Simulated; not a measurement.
# TiCl2 (singlet): PBE, BLYP, r2SCAN, PBE0, B3LYP, B2PLYP, RKS PBE0, RPA-PBE over displaced geometries, def2-SVP, part 2 of 3

Gaussian basis; def2-SVP, all electrons in the functionals, frozen cores in the correlation of double hybrids and RPA. Earlier steps stand in the parts before.

### 10 PBE0, charge 0, singlet

File in.yaml:

```yaml
crystal:
  periodic: [false, false, false]
  atoms:
    - {symbol: Ti, position_ang: [0.000000, 0.000000, 0.000000]}
    - {symbol: Cl, position_ang: [0.000000, 0.000000, -2.260940]}
    - {symbol: Cl, position_ang: [0.000000, 0.000000, 2.260940]}
basis:
  gaussian: {orbitals: def2-SVP}
magnetization: {spin_polarized: true, initial_magnetization: 0}
hamiltonian: {xc: {name: PBE0}}
output: {forces: true, orbitals: {seedname: orbitals}}
```

Started as:

```console
$ dft run in.yaml --threads 1 --pin off --events-out ev --progress --plain --max-ram 2393MiB
```

What it wrote:

```text
Functional definition: PBE0
  name "PBE0"
  cite "Adamo & Barone, J. Chem. Phys. 110, 6158 (1999) doi:10.1063/1.478522"
  cite "Perdew, Burke & Ernzerhof, Phys. Rev. Lett. 77, 3865 (1996) doi:10.1103/PhysRevLett.77.3865"
  parent pbe
  parameter a = 0.25
  parameter kappa = 0.804
  parameter beta = 0.06672455060314922
  exchange = (1 - a)*pbe_x(kappa = kappa, mu = beta*pi^2/3) + a*exact_x
  correlation = pbe_c(beta = beta)
666 factors; integrals over basis functions are off by at most 1.1e-3 eV
mean field evaluation 1: about -48135.2133 eV, gradient 1.5e1 eV
mean field evaluation 2: about -47918.1048 eV, gradient 2.1e2 eV
mean field evaluation 4: about -48136.7418 eV, gradient 1.4e0 eV
mean field evaluation 8: about -48136.8064 eV, gradient 5.6e-2 eV
mean field evaluation 16: about -48137.0517 eV, gradient 6.2e-1 eV
mean field evaluation 32: about -48138.2556 eV, gradient 2.7e-5 eV
mean field evaluation 64: about -48138.2556 eV, gradient 3.8e-7 eV
mean field -48138.25564694 eV, -1769.0482657435 hartree, gradient 3.8e-7 eV, S^2 0.998473; 4 other end points of the search recorded, 0 dependent functions left out
the calculation of the forces begins
reference -48138.25570728 eV, -1769.0482679609 hartree; 28, 28 occupied and 39, 39 virtual orbitals, 666 factors
Total energy: -48138.25570728 eV, -1769.0482679609 hartree
Atom 0 at     0.000000     0.000000     0.000000 Å, force    -0.000000     0.000000    -0.000000 eV/Å
Atom 1 at     0.000000     0.000000    -2.260940 Å, force     0.000000     0.000000     0.413676 eV/Å
Atom 2 at     0.000000     0.000000     2.260940 Å, force     0.000000    -0.000000    -0.413676 eV/Å
Dipole moment:     0.000000    -0.000000    -0.000000 e Å
```

It took 17 s on 1 thread of Arm Neoverse V1, shared host.

From the report: ⟨S²⟩ of the determinant 0.998 (pure singlet: 0.00). The determinant is far from a pure spin state, so its energy mixes those of several spin states (harmless only where they are near-degenerate, as at dissociation).

Orbitals, density, ELF and potential are computed afterwards from the orbital file.

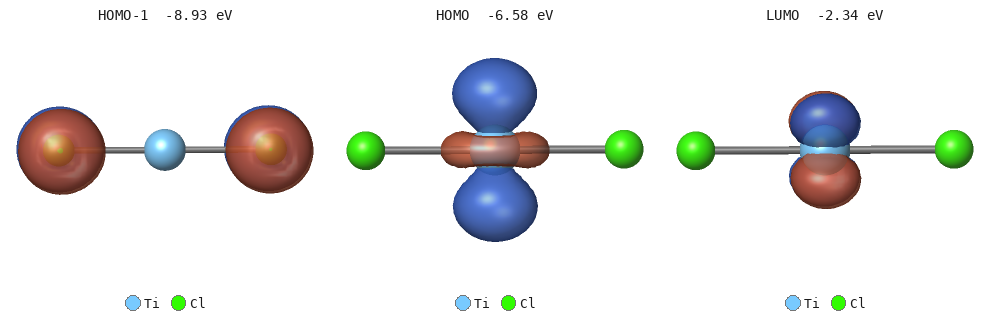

Frontier orbitals at PBE0/def2-SVP (alpha spin); each surface holds 70 % of the orbital's density, blue and red mark the sign.

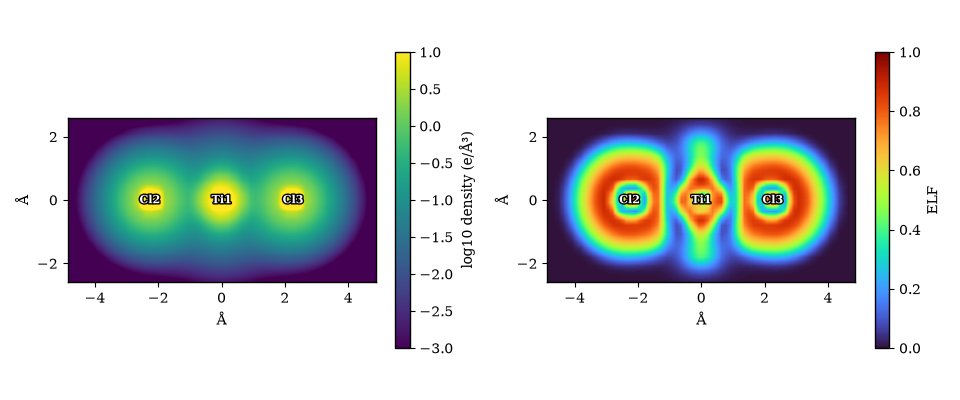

Density (left) and ELF (right) in a plane through or near 3 of the atoms.

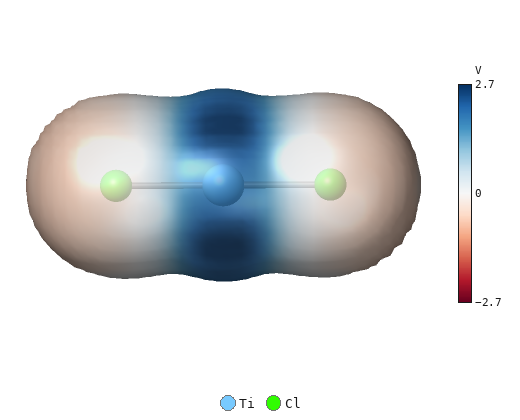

The potential that a unit positive charge feels on the 0.002 e/bohr³ surface, from -0.65 V near Cl3 to 2.70 V near Ti1.

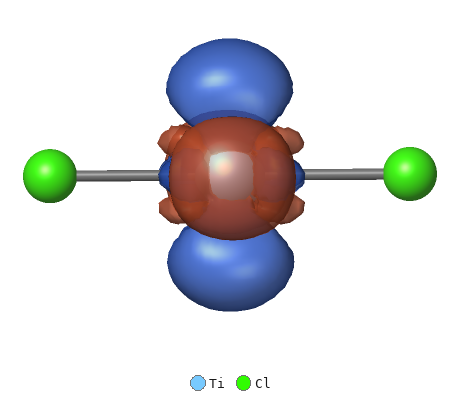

Spin density at ±0.03 e/Å³ (alpha excess blue, beta excess red).

### 11 PBE0, displaced geometry v1

File in.yaml:

```yaml
crystal:
  periodic: [false, false, false]
  atoms:
    - {symbol: Ti, position_ang: [-0.015433, -0.009008, 0.021640]}
    - {symbol: Cl, position_ang: [-0.016266, -0.025151, -2.250453]}
    - {symbol: Cl, position_ang: [0.031698, 0.034159, 2.228813]}
basis:
  gaussian: {orbitals: def2-SVP}
magnetization: {spin_polarized: true, initial_magnetization: 0}
hamiltonian: {xc: {name: PBE0}}
output: {forces: true, orbitals: {seedname: orbitals}}
```

Launched as before.

What it wrote:

```text
Functional definition: PBE0
  name "PBE0"
  cite "Adamo & Barone, J. Chem. Phys. 110, 6158 (1999) doi:10.1063/1.478522"
  cite "Perdew, Burke & Ernzerhof, Phys. Rev. Lett. 77, 3865 (1996) doi:10.1103/PhysRevLett.77.3865"
  parent pbe
  parameter a = 0.25
  parameter kappa = 0.804
  parameter beta = 0.06672455060314922
  exchange = (1 - a)*pbe_x(kappa = kappa, mu = beta*pi^2/3) + a*exact_x
  correlation = pbe_c(beta = beta)
666 factors; integrals over basis functions are off by at most 9.6e-4 eV
mean field evaluation 1: about -48135.3409 eV, gradient 1.5e1 eV
mean field evaluation 2: about -48116.8411 eV, gradient 6.3e1 eV
mean field evaluation 4: about -48136.7646 eV, gradient 1.8e0 eV
mean field evaluation 8: about -48136.8378 eV, gradient 1.8e-1 eV
mean field evaluation 16: about -48137.0010 eV, gradient 7.5e-1 eV
mean field evaluation 32: about -48137.3456 eV, gradient 1.3e0 eV
mean field evaluation 64: about -48138.2544 eV, gradient 9.6e-2 eV
mean field evaluation 96: about -48138.2544 eV, gradient 4.4e-2 eV
mean field evaluation 128: about -48138.2545 eV, gradient 5.9e-5 eV
mean field evaluation 160: about -48138.2545 eV, gradient 1.1e-2 eV
mean field evaluation 192: about -48138.2545 eV, gradient 1.1e-10 eV
mean field evaluation 224: about -48137.9946 eV, gradient 2.8e0 eV
mean field -48138.25447764 eV, -1769.0482227724 hartree, gradient 5.5e-12 eV, S^2 0.999548; 11 other end points of the search recorded, 0 dependent functions left out
the calculation of the forces begins
reference -48138.25453734 eV, -1769.0482249664 hartree; 28, 28 occupied and 39, 39 virtual orbitals, 666 factors
Total energy: -48138.25453734 eV, -1769.0482249664 hartree
Atom 0 at    -0.015433    -0.009008     0.021640 Å, force    -0.006752    -0.009476    -0.794220 eV/Å
Atom 1 at    -0.016266    -0.025151    -2.250453 Å, force     0.000389     0.003716     0.506029 eV/Å
Atom 2 at     0.031698     0.034159     2.228813 Å, force     0.006363     0.005761     0.288191 eV/Å
Dipole moment:    -0.016781    -0.009427     0.076847 e Å
```

Run time: 4.5 min. Hardware: 1 thread of Arm Neoverse V1, shared host; peak memory 0.27 GiB.

From the report: ⟨S²⟩ of the determinant 1.000 (pure singlet: 0.00). The determinant is far from a pure spin state, so its energy mixes those of several spin states (harmless only where they are near-degenerate, as at dissociation).

From charge 0, singlet: +1.2 meV.

### 12 PBE0, displaced geometry v2

File in.yaml:

```yaml
crystal:
  periodic: [false, false, false]
  atoms:
    - {symbol: Ti, position_ang: [0.084376, 0.005225, -0.005002]}
    - {symbol: Cl, position_ang: [-0.080498, 0.013599, -2.254349]}
    - {symbol: Cl, position_ang: [-0.003878, -0.018825, 2.259351]}
basis:
  gaussian: {orbitals: def2-SVP}
magnetization: {spin_polarized: true, initial_magnetization: 0}
hamiltonian: {xc: {name: PBE0}}
output: {orbitals: {seedname: orbitals}}
```

Same command.

What it wrote (excerpt; [...] marks lines left out):

```text
Functional definition: PBE0
  name "PBE0"
  cite "Adamo & Barone, J. Chem. Phys. 110, 6158 (1999) doi:10.1063/1.478522"
  cite "Perdew, Burke & Ernzerhof, Phys. Rev. Lett. 77, 3865 (1996) doi:10.1103/PhysRevLett.77.3865"
  parent pbe
[...]
666 factors; integrals over basis functions are off by at most 8.2e-4 eV
[...]
mean field -48138.25537230 eV, -1769.0482556505 hartree, gradient 2.7e-6 eV, S^2 0.998571; 13 other end points of the search recorded, 0 dependent functions left out
reference -48138.25543257 eV, -1769.0482578657 hartree; 28, 28 occupied and 39, 39 virtual orbitals, 666 factors
Total energy: -48138.25543257 eV, -1769.0482578657 hartree
```

Wall time 2.2 min (1 thread of Arm Neoverse V1, shared host); peak memory 0.27 GiB.

From the report: ⟨S²⟩ of the determinant 0.999 (pure singlet: 0.00). The determinant is far from a pure spin state, so its energy mixes those of several spin states (harmless only where they are near-degenerate, as at dissociation).

From charge 0, singlet: +0.3 meV.

Orbitals, density, ELF and potential are computed afterwards from the orbital file.

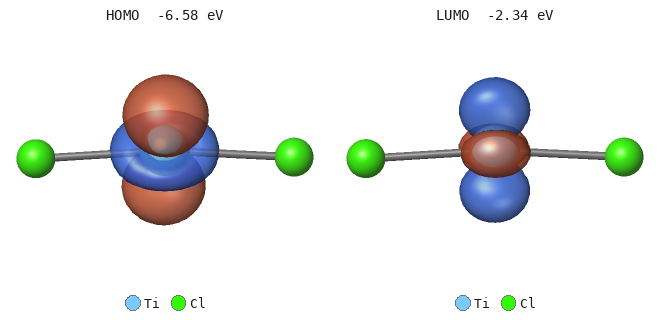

PBE0/def2-SVP orbitals (alpha spin) near the gap, drawn at the value that encloses 70 % of each; the two colours are the two signs.

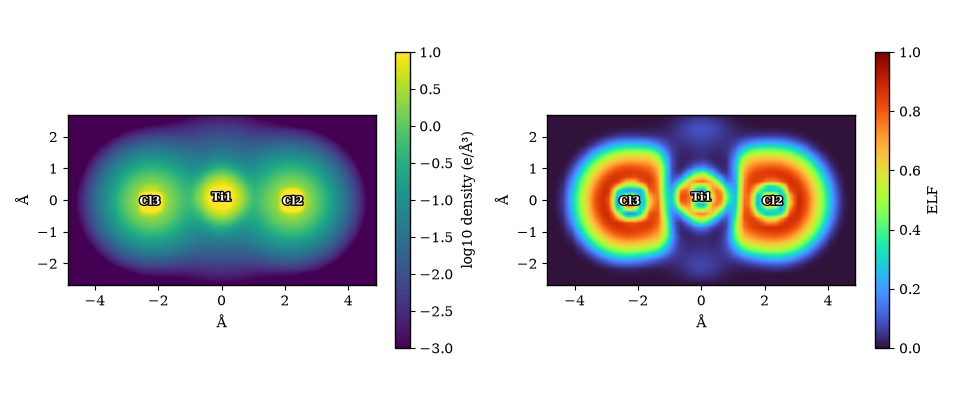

Density (left) and ELF (right) in a plane through or near 3 of the atoms.

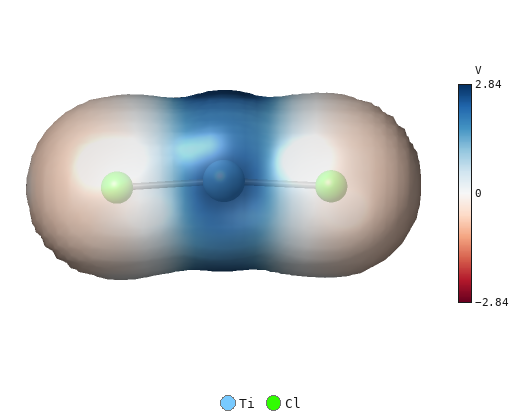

The potential that a unit positive charge feels on the 0.002 e/bohr³ surface, from -0.66 V near Cl3 to 2.84 V near Ti1.

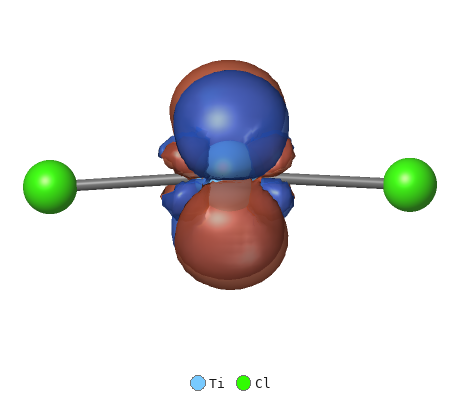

Spin density at ±0.04 e/Å³ (alpha excess blue, beta excess red).

### 13 B3LYP, charge 0, singlet

File in.yaml:

```yaml
crystal:
  periodic: [false, false, false]
  atoms:
    - {symbol: Ti, position_ang: [0.000000, 0.000000, 0.000000]}
    - {symbol: Cl, position_ang: [0.000000, 0.000000, -2.260940]}
    - {symbol: Cl, position_ang: [0.000000, 0.000000, 2.260940]}
basis:
  gaussian: {orbitals: def2-SVP}
magnetization: {spin_polarized: true, initial_magnetization: 0}
hamiltonian: {xc: {name: B3LYP}}
```

The command is unchanged.

What it wrote (excerpt; [...] marks lines left out):

```text
Functional definition: B3LYP
  name "B3LYP"
  cite "Stephens, Devlin, Chabalowski & Frisch, J. Phys. Chem. 98, 11623 (1994) doi:10.1021/j100096a001"
  cite "Becke, Phys. Rev. A 38, 3098 (1988) doi:10.1103/PhysRevA.38.3098"
  cite "Lee, Yang & Parr, Phys. Rev. B 37, 785 (1988) doi:10.1103/PhysRevB.37.785"
  cite "Vosko, Wilk & Nusair, Can. J. Phys. 58, 1200 (1980) doi:10.1139/p80-159"
[...]
666 factors; integrals over basis functions are off by at most 1.1e-3 eV
[...]
mean field -48153.14854736 eV, -1769.5955697390 hartree, gradient 8.4e-6 eV, S^2 0.999525; 4 other end points of the search recorded, 0 dependent functions left out
reference -48153.14882366 eV, -1769.5955798928 hartree; 28, 28 occupied and 39, 39 virtual orbitals, 666 factors
Total energy: -48153.14882366 eV, -1769.5955798928 hartree
```

Wall time 14 s (1 thread of Arm Neoverse V1, shared host).

From the report: ⟨S²⟩ of the determinant 1.000 (pure singlet: 0.00). The determinant is far from a pure spin state, so its energy mixes those of several spin states (harmless only where they are near-degenerate, as at dissociation).

### 14 B3LYP, displaced geometry v1

File in.yaml:

```yaml
crystal:
  periodic: [false, false, false]
  atoms:
    - {symbol: Ti, position_ang: [-0.015433, -0.009008, 0.021640]}
    - {symbol: Cl, position_ang: [-0.016266, -0.025151, -2.250453]}
    - {symbol: Cl, position_ang: [0.031698, 0.034159, 2.228813]}
basis:
  gaussian: {orbitals: def2-SVP}
magnetization: {spin_polarized: true, initial_magnetization: 0}
hamiltonian: {xc: {name: B3LYP}}
```

The command is unchanged.

What it wrote (excerpt; [...] marks lines left out):

```text
Functional definition: B3LYP
  name "B3LYP"
  cite "Stephens, Devlin, Chabalowski & Frisch, J. Phys. Chem. 98, 11623 (1994) doi:10.1021/j100096a001"
  cite "Becke, Phys. Rev. A 38, 3098 (1988) doi:10.1103/PhysRevA.38.3098"
  cite "Lee, Yang & Parr, Phys. Rev. B 37, 785 (1988) doi:10.1103/PhysRevB.37.785"
  cite "Vosko, Wilk & Nusair, Can. J. Phys. 58, 1200 (1980) doi:10.1139/p80-159"
[...]
666 factors; integrals over basis functions are off by at most 9.6e-4 eV
[...]
mean field -48153.14214219 eV, -1769.5953343534 hartree, gradient 4.3e-6 eV, S^2 1.000290; 13 other end points of the search recorded, 0 dependent functions left out
reference -48153.14241731 eV, -1769.5953444641 hartree; 28, 28 occupied and 39, 39 virtual orbitals, 666 factors
Total energy: -48153.14241731 eV, -1769.5953444641 hartree
```

Wall time 62 s (1 thread of Arm Neoverse V1, shared host); peak memory 0.26 GiB.

From the report: ⟨S²⟩ of the determinant 1.000 (pure singlet: 0.00). The determinant is far from a pure spin state, so its energy mixes those of several spin states (harmless only where they are near-degenerate, as at dissociation).

From charge 0, singlet: +6.4 meV.

### 15 B3LYP, displaced geometry v2

File in.yaml:

```yaml
crystal:
  periodic: [false, false, false]
  atoms:
    - {symbol: Ti, position_ang: [0.084376, 0.005225, -0.005002]}
    - {symbol: Cl, position_ang: [-0.080498, 0.013599, -2.254349]}
    - {symbol: Cl, position_ang: [-0.003878, -0.018825, 2.259351]}
basis:
  gaussian: {orbitals: def2-SVP}
magnetization: {spin_polarized: true, initial_magnetization: 0}
hamiltonian: {xc: {name: B3LYP}}
```

Same command.

What it wrote (excerpt; [...] marks lines left out):

```text
Functional definition: B3LYP
  name "B3LYP"
  cite "Stephens, Devlin, Chabalowski & Frisch, J. Phys. Chem. 98, 11623 (1994) doi:10.1021/j100096a001"
  cite "Becke, Phys. Rev. A 38, 3098 (1988) doi:10.1103/PhysRevA.38.3098"
  cite "Lee, Yang & Parr, Phys. Rev. B 37, 785 (1988) doi:10.1103/PhysRevB.37.785"
  cite "Vosko, Wilk & Nusair, Can. J. Phys. 58, 1200 (1980) doi:10.1139/p80-159"
[...]
666 factors; integrals over basis functions are off by at most 8.2e-4 eV
[...]
mean field -48153.14836932 eV, -1769.5955631961 hartree, gradient 7.6e-7 eV, S^2 0.999601; 11 other end points of the search recorded, 0 dependent functions left out
reference -48153.14864549 eV, -1769.5955733454 hartree; 28, 28 occupied and 39, 39 virtual orbitals, 666 factors
Total energy: -48153.14864549 eV, -1769.5955733454 hartree
```

Run time: 2.7 min. Hardware: 1 thread of Arm Neoverse V1, shared host; peak memory 0.27 GiB.

From the report: ⟨S²⟩ of the determinant 1.000 (pure singlet: 0.00). The determinant is far from a pure spin state, so its energy mixes those of several spin states (harmless only where they are near-degenerate, as at dissociation).

From charge 0, singlet: +0.2 meV.

### 16 B2PLYP, charge 0, singlet

File in.yaml:

```yaml
crystal:
  periodic: [false, false, false]
  atoms:
    - {symbol: Ti, position_ang: [0.000000, 0.000000, 0.000000]}
    - {symbol: Cl, position_ang: [0.000000, 0.000000, -2.260940]}
    - {symbol: Cl, position_ang: [0.000000, 0.000000, 2.260940]}
basis:
  gaussian: {orbitals: def2-SVP}
magnetization: {spin_polarized: true, initial_magnetization: 0}
hamiltonian: {xc: {name: B2PLYP}}
correlation: {electrons: outside_noble_gas}
```

Same command.

What it wrote (excerpt; [...] marks lines left out):

```text
Functional definition: B2PLYP
  name "B2PLYP"
  cite "Grimme, J. Chem. Phys. 124, 034108 (2006) doi:10.1063/1.2148954"
  cite "Becke, Phys. Rev. A 38, 3098 (1988) doi:10.1103/PhysRevA.38.3098"
  cite "Lee, Yang & Parr, Phys. Rev. B 37, 785 (1988) doi:10.1103/PhysRevB.37.785"
[...]
666 factors; integrals over basis functions are off by at most 1.1e-3 eV
[...]
mean field -48134.11074196 eV, -1768.8959432951 hartree, gradient 3.4e-6 eV, S^2 0.989950; 8 other end points of the search recorded, 0 dependent functions left out
19 core orbitals not correlated: weight in the atoms' cores, before any rotation towards them, 0.998 or more for the frozen orbitals, at most 0.001 for the correlated occupied ones
reference -48134.11092352 eV, -1768.8959499671 hartree; 9, 9 occupied and 39, 39 virtual orbitals, 666 factors
second order -10.56241998 eV of doubles, -0.00000000 eV of singles
Total energy: -48136.96277691 eV, -1769.0007536462 hartree
```

It took 37 s on 1 thread of Arm Neoverse V1, shared host; peak memory 0.25 GiB.

From the report: ⟨S²⟩ of the determinant 0.990 (pure singlet: 0.00). The determinant is far from a pure spin state, so its energy mixes those of several spin states (harmless only where they are near-degenerate, as at dissociation).

[end of part 2 of 3]
